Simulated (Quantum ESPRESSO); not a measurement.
## K: pressure against volume, fitted and tested on a withheld row

The database entry behind the starting cell lists a temperature near 5 K, so it need not match the best structure at ambient conditions.

System: K, 1 K in the cell, space group Im-3m. From the study “K (Im-3m): phonons against volume”.

Method: DFT PBE, scalar-relativistic, plane waves, GBRV ultrasoft pseudopotentials (Quantum ESPRESSO 7.5). Settings shared by all rows: cutoff 40 Ry, 10×10×10 k-mesh, Marzari-Vanderbilt occupations, smearing width 0.02 Ry, SCF threshold 1.00e-12 Ry. The printed pressures lie 0.57 GPa below −dE/dV of the same runs on average, in a series that spans 0.41 GPa: energy and stress disagree, as they do when the basis is incomplete, so the pressures are not converged, and volume, bulk modulus and expansion from the fit are rough.

Each row is one run; the cell is scaled evenly and the fractional positions agree within 0.0002.

Computed values, one withheld (times on 8 MPI ranks of Arm Neoverse V2, shared host):

| volume (Å³/atom) | pressure (GPa) | time |
| --- | --- | --- |
| 65.705 | -0.088 | 5.7 s |
| 67.046 | -0.182 | 6.3 s |
| 68.387 | ? | 4.1 s |
| 69.728 | -0.346 | 5.6 s |
| 71.069 | -0.416 | 5.6 s |
| 72.745 | -0.496 | 4.9 s |

**Question.** Fit the rows given and predict the pressure at volume = 68.387 Å³/atom.

**Law.** The bulk modulus is B = −dP/d ln V, and it changes with volume, so the pressure is fitted as a parabola in u = ln(V/69.728). In symbols, P = c0 + c1 u + c2 u², with pressure in GPa.

**Fit.** Least squares on 5 rows gives c0 = -0.34566, c1 = -3.87229 and c2 = 7.76249.

| volume (Å³/atom) | u | computed | fit | computed − fit |
| --- | --- | --- | --- | --- |
| 65.705 | -0.059427 | -0.088 | -0.0881 | 0.0001 |
| 67.046 | -0.039223 | -0.182 | -0.1818 | -0.0002 |
| 69.728 | 0 | -0.346 | -0.3457 | -0.0003 |
| 71.069 | 0.019049 | -0.416 | -0.4166 | 0.0006 |
| 72.745 | 0.042358 | -0.496 | -0.4958 | -0.0002 |

At V = 69.728, where u = 0, the slope gives B = −dP/d ln V = 3.87 GPa.

The printed pressures lie about 0.58 GPa under −dE/dV of the same runs, a sign of an unconverged basis, so the zero of this fit need not be the minimum of the energy.

**Prediction.** At volume = 68.387 Å³/atom, u = -0.019419, so the law predicts -0.2675 GPa. The computed value is -0.269 GPa, 0.0015 below the prediction (0.5 % of it). The row lies between fitted rows, so this is an interpolation. The miss is 4.3 times the rms residual of the fit, 0.0003.

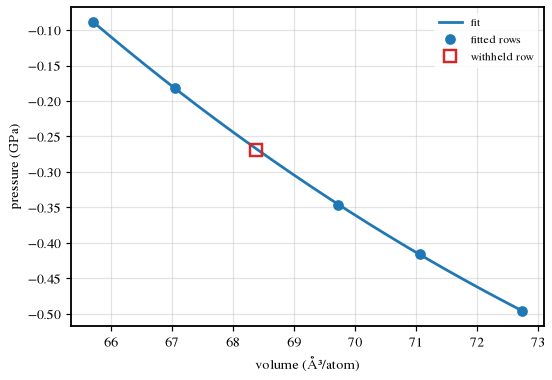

The rows, the fitted law and the withheld row.

[Hosts, paths, dates, database ids (printed as entryN), source tags and the programs' standing remarks are cut or masked in the printed files.]

[A step with changed settings may run another functional than the one named; its input shows which.]
